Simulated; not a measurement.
# AlLiH (doublet): correlated methods under varied settings at scale of all distances = 2.442

What do other methods and options give for AlLiH (doublet) at this geometry, and how long do they take?

Program: an electronic-structure code, Gaussian basis. Level of theory: the settings change from run to run. These are calculated values, not measurements.

26 further runs of the same task are left out: 16 for a known fault of the program, 8 that didn't finish, 2 set aside as unsound or not needed. Runs told in other sessions of the task aren't counted.

## Step 1: The geometry

The geometry derives from a PBE0/def2-TZVP stationary point (not a proven minimum). All distances are scaled together.

3 atoms, charge 0, spin multiplicity 2.

Atoms are counted from 1 here; the program's logs count them from 0.

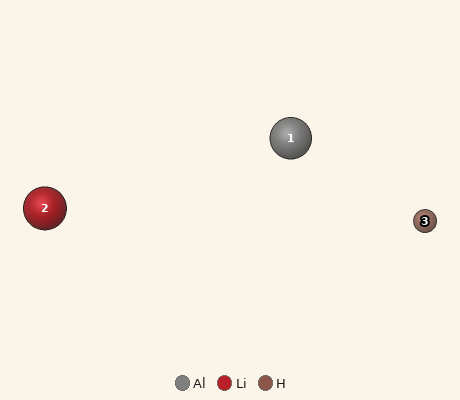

The structure; aluminium grey, lithium red, hydrogen brown; atoms are numbered from 1 in the order of the file.

## Step 2: MP2 on UHF/cc-pVDZ

File in.yaml:

```yaml
crystal:
  periodic: [false, false, false]
  atoms:
    - {symbol: Al, position_ang: [0.000000, -0.203116, 1.187781]}
    - {symbol: Li, position_ang: [0.000000, 0.433230, -5.219514]}
    - {symbol: H, position_ang: [0.000000, 2.453837, 4.147553]}
basis:
  gaussian: {orbitals: cc-pVDZ}
magnetization: {spin_polarized: true, initial_magnetization: 1}
hamiltonian: {pseudopotentials: {relativity: scalar}}
correlation: {method: mp2, electrons: outside_noble_gas}
```

Started as:

```console
$ dft run in.yaml --threads 1 --pin off --events-out ev --progress --plain --max-ram 2393MiB
```

Standard output:

```text
Functional definition: HF
  name "HF"
  cite "Fock, Z. Phys. 61, 126 (1930) doi:10.1007/BF01340294"
  parent pbe
  exchange = exact_x
  correlation = 0
357 factors; integrals over basis functions are off by at most 2.2e-4 eV
mean field evaluation 1: about -6804.7346 eV, gradient 7.5e0 eV
mean field evaluation 2: about -6804.7366 eV, gradient 7.4e0 eV
mean field evaluation 4: about -6806.4466 eV, gradient 1.3e0 eV
mean field evaluation 8: about -6806.4107 eV, gradient 1.3e-1 eV
mean field evaluation 16: about -6808.3480 eV, gradient 1.9e-3 eV
mean field evaluation 32: about -6808.3454 eV, gradient 9.6e-2 eV
mean field evaluation 64: about -6805.1955 eV, gradient 6.0e0 eV
mean field evaluation 96: about -6807.7321 eV, gradient 4.6e0 eV
mean field evaluation 128: about -6808.3124 eV, gradient 3.3e-1 eV
mean field evaluation 160: about -6808.3402 eV, gradient 5.4e-2 eV
mean field evaluation 192: about -6808.3316 eV, gradient 9.3e-2 eV
mean field evaluation 224: about -6807.4079 eV, gradient 4.4e0 eV
mean field evaluation 256: about -6808.3471 eV, gradient 5.7e-2 eV
mean field evaluation 288: about -6808.3109 eV, gradient 4.1e-1 eV
mean field evaluation 320: about -6808.3153 eV, gradient 1.4e-1 eV
mean field evaluation 352: about -6808.3444 eV, gradient 1.1e-1 eV
mean field evaluation 384: about -6806.4111 eV, gradient 3.3e-5 eV
mean field -6808.34797297 eV, -250.2021731427 hartree, gradient 5.9e-8 eV, S^2 1.732347; 21 other end points of the search recorded, 0 dependent functions left out
6 core orbitals not correlated: weight in the atoms' cores, before any rotation towards them, 1.000 or more for the frozen orbitals, at most 0.000 for the correlated occupied ones
reference -6808.34797297 eV, -250.2021731427 hartree; 3, 2 occupied and 28, 29 virtual orbitals, 357 factors
second order -0.84810925 eV of doubles, -0.00000000 eV of singles
Total energy: -6809.19608222 eV, -250.2333405828 hartree
Relativity: scalar
```

Run time: 1.6 s. Hardware: 1 thread of Intel Xeon at 2.60GHz, shared host.

From the report: ⟨S²⟩ of the determinant 1.732 (pure doublet: 0.75). The determinant of MP2 (⟨S²⟩ 1.73) is far from a pure spin state, so its energy mixes those of several spin states; that is harmless only where they are near-degenerate.

## Step 3: CASCI(1,2)/cc-pVDZ

File in.yaml:

```yaml
crystal:
  periodic: [false, false, false]
  atoms:
    - {symbol: Al, position_ang: [0.000000, -0.203116, 1.187781]}
    - {symbol: Li, position_ang: [0.000000, 0.433230, -5.219514]}
    - {symbol: H, position_ang: [0.000000, 2.453837, 4.147553]}
basis:
  gaussian: {orbitals: cc-pVDZ}
magnetization: {spin_polarized: false, initial_magnetization: 1}
correlation: {active_space: {window: {electrons: 1, orbitals: 2}, fixed_orbitals: true}}
accuracy: high
output: {forces: true}
```

Launched as before.

Standard output:

```text
Functional definition: HF
  name "HF"
  cite "Fock, Z. Phys. 61, 126 (1930) doi:10.1007/BF01340294"
  parent pbe
  exchange = exact_x
  correlation = 0
664 factors; integrals over basis functions are off by at most 3.8e-9 eV
mean field evaluation 1: about -6793.9374 eV, gradient 1.0e1 eV
mean field evaluation 2: about -6793.9396 eV, gradient 1.0e1 eV
mean field evaluation 4: about -6794.5401 eV, gradient 7.2e0 eV
mean field evaluation 8: about -6795.6120 eV, gradient 1.3e0 eV
mean field evaluation 16: about -6795.6373 eV, gradient 1.6e-5 eV
mean field evaluation 32: about -6795.6414 eV, gradient 5.7e-7 eV
mean field evaluation 64: about -6795.6356 eV, gradient 1.8e-1 eV
mean field evaluation 96: about -6794.8714 eV, gradient 2.0e-1 eV
mean field -6795.64142879 eV, -249.7352162569 hartree, gradient 2.5e-8 eV, S^2 0.750000; 9 other end points of the search recorded, 0 dependent functions left out
reference -6795.64142879 eV, -249.7352162569 hartree; 9, 8 occupied and 28, 29 virtual orbitals, 664 factors
state -6795.64142879 eV, -249.7352162569 hartree
the calculation of the forces begins
Total energy: -6795.64142879 eV, -249.7352162569 hartree
Atom 0 at     0.000000    -0.203116     1.187781 Å, force    -0.000000     0.029299    -0.409586 eV/Å
Atom 1 at     0.000000     0.433230    -5.219514 Å, force    -0.000000    -0.038672     0.402221 eV/Å
Atom 2 at     0.000000     2.453837     4.147553 Å, force     0.000000     0.009372     0.007366 eV/Å
Dipole moment:    -0.000000    -0.029398     0.224340 e Å
```

Run time: 0.9 s. Hardware: 1 thread of Intel Xeon at 2.60GHz, shared host.

From the report: 2 determinants; active occupations 1.00, 0.00. With so small a space the active step adds no correlation: the energy is the mean field's.

## Step 4: HF (ROHF)/def2-TZVP

File in.yaml:

```yaml
crystal:
  periodic: [false, false, false]
  atoms:
    - {symbol: Al, position_ang: [0.000000, -0.203116, 1.187781]}
    - {symbol: Li, position_ang: [0.000000, 0.433230, -5.219514]}
    - {symbol: H, position_ang: [0.000000, 2.453837, 4.147553]}
basis:
  gaussian: {orbitals: def2-TZVP}
magnetization: {spin_polarized: false, initial_magnetization: 1}
hamiltonian: {xc: hf}
accuracy: high
scf: {lower_state_search: off}
output: {orbitals: {seedname: orbitals}}
```

The command is unchanged.

Standard output:

```text
Functional definition: HF
  name "HF"
  cite "Fock, Z. Phys. 61, 126 (1930) doi:10.1007/BF01340294"
  parent pbe
  exchange = exact_x
  correlation = 0
these checks for a lower state are left out or cut short: stability, starts, cluster_reference, orbital_swaps, neighbouring_geometries, increment
762 factors; integrals over basis functions are off by at most 6.8e-9 eV
mean field evaluation 1: about -6794.2466 eV, gradient 1.1e1 eV
mean field evaluation 2: about -6794.2468 eV, gradient 1.1e1 eV
mean field evaluation 4: about -6795.7890 eV, gradient 1.5e0 eV
mean field evaluation 8: about -6795.8295 eV, gradient 1.7e-1 eV
mean field evaluation 16: about -6795.8302 eV, gradient 2.8e-8 eV
mean field -6795.83024711 eV, -249.7421552022 hartree, gradient 2.2e-8 eV, S^2 0.750000; 0 other end points of the search recorded, 0 dependent functions left out
reference -6795.83024711 eV, -249.7421552022 hartree; 9, 8 occupied and 48, 49 virtual orbitals, 762 factors
Total energy: -6795.83024711 eV, -249.7421552022 hartree
Checks for a lower state left out: stability, starts, cluster_reference, orbital_swaps, neighbouring_geometries, increment
```

Wall time 0.42 s (1 thread of Intel Xeon at 2.60GHz, shared host).

## Step 5: CASSCF(3,5)/cc-pVDZ

File in.yaml:

```yaml
crystal:
  periodic: [false, false, false]
  atoms:
    - {symbol: Al, position_ang: [0.000000, -0.203116, 1.187781]}
    - {symbol: Li, position_ang: [0.000000, 0.433230, -5.219514]}
    - {symbol: H, position_ang: [0.000000, 2.453837, 4.147553]}
basis:
  gaussian: {orbitals: cc-pVDZ}
magnetization: {spin_polarized: false, initial_magnetization: 1}
correlation: {active_space: {window: {electrons: 3, orbitals: 5}, states: [{multiplicity: 2, weights: [1, 1, 0.5, 1]}], root: 3}}
```

Launched as before.

Standard output:

```text
Functional definition: HF
  name "HF"
  cite "Fock, Z. Phys. 61, 126 (1930) doi:10.1007/BF01340294"
  parent pbe
  exchange = exact_x
  correlation = 0
622 factors; integrals over basis functions are off by at most 1.9e-7 eV
mean field evaluation 1: about -6793.9379 eV, gradient 1.0e1 eV
mean field evaluation 2: about -6793.9399 eV, gradient 1.0e1 eV
mean field evaluation 4: about -6794.5402 eV, gradient 7.2e0 eV
mean field evaluation 8: about -6795.6129 eV, gradient 1.3e0 eV
mean field evaluation 16: about -6795.6373 eV, gradient 1.4e-5 eV
mean field evaluation 32: about -6790.9530 eV, gradient 6.7e0 eV
mean field evaluation 64: about -6795.5539 eV, gradient 1.3e0 eV
mean field evaluation 96: about -6794.7880 eV, gradient 5.2e0 eV
mean field -6795.64142879 eV, -249.7352162570 hartree, gradient 1.2e-6 eV, S^2 0.750000; 9 other end points of the search recorded, 0 dependent functions left out
reference -6795.64142879 eV, -249.7352162570 hartree; 9, 8 occupied and 28, 29 virtual orbitals, 622 factors
state -6797.58463473 eV, -249.8066277581 hartree
state -6797.45929858 eV, -249.8020217396 hartree
state -6797.45268733 eV, -249.8017787803 hartree
state -6797.44808613 eV, -249.8016096894 hartree
Total energy: -6797.44808613 eV, -249.8016096894 hartree
```

Run time: 2.3 s. Hardware: 1 thread of Intel Xeon at 2.60GHz, shared host.

From the report: 50 determinants; active occupations (of the averaged states) 1.04, 1.00, 0.57, 0.25, 0.14.

## Step 6: MRCISD+Q(1,7)/cc-pVDZ

Changes to in.yaml since step 5:

```diff
@@ -9,2 +9,2 @@
 magnetization: {spin_polarized: false, initial_magnetization: 1}
-correlation: {active_space: {window: {electrons: 3, orbitals: 5}, states: [{multiplicity: 2, weights: [1, 1, 0.5, 1]}], root: 3}}
+correlation: {method: fic_mrcisd_q, electrons: valence, active_space: {window: {electrons: 1, orbitals: 7}}}
```

The command is unchanged.

Standard output:

```text
Functional definition: HF
  name "HF"
  cite "Fock, Z. Phys. 61, 126 (1930) doi:10.1007/BF01340294"
  parent pbe
  exchange = exact_x
  correlation = 0
357 factors; integrals over basis functions are off by at most 2.2e-4 eV
mean field evaluation 1: about -6793.9379 eV, gradient 1.0e1 eV
mean field evaluation 2: about -6793.9399 eV, gradient 1.0e1 eV
mean field evaluation 4: about -6794.5402 eV, gradient 7.2e0 eV
mean field evaluation 8: about -6795.6128 eV, gradient 1.3e0 eV
mean field evaluation 16: about -6795.6373 eV, gradient 1.3e-5 eV
mean field evaluation 32: about -6790.9525 eV, gradient 6.7e0 eV
mean field evaluation 64: about -6795.5538 eV, gradient 1.3e0 eV
mean field evaluation 96: about -6794.7880 eV, gradient 5.2e0 eV
mean field -6795.64144406 eV, -249.7352168182 hartree, gradient 1.2e-6 eV, S^2 0.750000; 9 other end points of the search recorded, 0 dependent functions left out
reference -6795.64144406 eV, -249.7352168182 hartree; 9, 8 occupied and 28, 29 virtual orbitals, 357 factors
state -6795.64144406 eV, -249.7352168182 hartree
contracted CI cycle   1: correlation 0.00000000 eV, 0.0000000000 hartree, residual 6.12e0 eV
contracted CI cycle   2: correlation -2.08962423 eV, -0.0767922740 hartree, residual 2.32e0 eV
contracted CI cycle   3: correlation -2.53669967 eV, -0.0932219934 hartree, residual 1.37e0 eV
contracted CI cycle   4: correlation -2.65962543 eV, -0.0977394320 hartree, residual 7.29e-1 eV
contracted CI cycle   5: correlation -2.68205609 eV, -0.0985637432 hartree, residual 3.43e-1 eV
contracted CI cycle   6: correlation -2.68781449 eV, -0.0987753607 hartree, residual 1.33e-1 eV
contracted CI cycle   7: correlation -2.68862433 eV, -0.0988051216 hartree, residual 4.62e-2 eV
contracted CI cycle   8: correlation -2.68872048 eV, -0.0988086552 hartree, residual 1.61e-2 eV
contracted CI cycle   9: correlation -2.68873553 eV, -0.0988092082 hartree, residual 8.62e-3 eV
contracted CI cycle  10: correlation -2.68874051 eV, -0.0988093911 hartree, residual 4.70e-3 eV
contracted CI cycle  11: correlation -2.68874164 eV, -0.0988094329 hartree, residual 1.79e-3 eV
contracted CI cycle  12: correlation -2.68874184 eV, -0.0988094400 hartree, residual 8.82e-4 eV
contracted CI cycle  13: correlation -2.68874189 eV, -0.0988094419 hartree, residual 5.52e-4 eV
contracted CI cycle  14: correlation -2.68874191 eV, -0.0988094427 hartree, residual 4.59e-4 eV
contracted CI cycle  15: correlation -2.68874193 eV, -0.0988094436 hartree, residual 4.77e-4 eV
contracted CI cycle  16: correlation -2.68874196 eV, -0.0988094445 hartree, residual 4.53e-4 eV
contracted CI cycle  17: correlation -2.68874197 eV, -0.0988094451 hartree, residual 3.38e-4 eV
contracted CI cycle  18: correlation -2.68874198 eV, -0.0988094453 hartree, residual 1.63e-4 eV
state -6795.64144406 eV, -249.7352168182 hartree; corrected -6799.78155819 eV, -249.8873632062 hartree
state -6795.63728471 eV, -249.7350639648 hartree
contracted CI cycle   1: correlation 0.00000000 eV, 0.0000000000 hartree, residual 7.61e0 eV
contracted CI cycle   2: correlation -2.15857302 eV, -0.0793260953 hartree, residual 2.74e0 eV
contracted CI cycle   3: correlation -2.63329919 eV, -0.0967719603 hartree, residual 1.98e0 eV
contracted CI cycle   4: correlation -2.81375827 eV, -0.1034037092 hartree, residual 1.01e0 eV
contracted CI cycle   5: correlation -2.86401187 eV, -0.1052504948 hartree, residual 4.27e-1 eV
contracted CI cycle   6: correlation -2.87150623 eV, -0.1055259077 hartree, residual 1.41e-1 eV
contracted CI cycle   7: correlation -2.87229400 eV, -0.1055548574 hartree, residual 5.91e-2 eV
contracted CI cycle   8: correlation -2.87245286 eV, -0.1055606957 hartree, residual 3.42e-2 eV
contracted CI cycle   9: correlation -2.87250769 eV, -0.1055627105 hartree, residual 1.99e-2 eV
contracted CI cycle  10: correlation -2.87252451 eV, -0.1055633286 hartree, residual 7.49e-3 eV
contracted CI cycle  11: correlation -2.87252700 eV, -0.1055634202 hartree, residual 3.61e-3 eV
contracted CI cycle  12: correlation -2.87252767 eV, -0.1055634449 hartree, residual 2.39e-3 eV
contracted CI cycle  13: correlation -2.87252824 eV, -0.1055634656 hartree, residual 2.64e-3 eV
contracted CI cycle  14: correlation -2.87252894 eV, -0.1055634913 hartree, residual 2.92e-3 eV
contracted CI cycle  15: correlation -2.87252955 eV, -0.1055635139 hartree, residual 1.84e-3 eV
contracted CI cycle  16: correlation -2.87252967 eV, -0.1055635183 hartree, residual 7.37e-4 eV
contracted CI cycle  17: correlation -2.87252969 eV, -0.1055635191 hartree, residual 2.79e-4 eV
contracted CI cycle  18: correlation -2.87252970 eV, -0.1055635193 hartree, residual 1.59e-4 eV
contracted CI cycle  19: correlation -2.87252970 eV, -0.1055635193 hartree, residual 6.31e-5 eV
state -6795.63728471 eV, -249.7350639648 hartree; corrected -6799.95150965 eV, -249.8936088069 hartree
state -6795.63728471 eV, -249.7350639648 hartree; corrected -6799.95150965 eV, -249.8936088069 hartree
WARN: 6 active orbitals are nearly empty or full. The corrections depend on them more than the energy does, and are more stable in an active space without them
WARN: the results are in doubt because another end's mean lies 0.004 eV lower, and its corrected mean 0.170 eV higher
Total energy: -6799.95150965 eV, -249.8936088069 hartree
In doubt: another end's mean lies 0.004 eV lower, and its corrected mean 0.170 eV higher
```

It took 3.6 s on 1 thread of Intel Xeon at 2.60GHz, shared host.

From the report: 5 determinants; active occupations 1.00, 0.00, 0.00, 0.00, 0.00, 0.00, 0.00. Mind the lines of doubt at the end of the log.

[end of part 1 of 2]
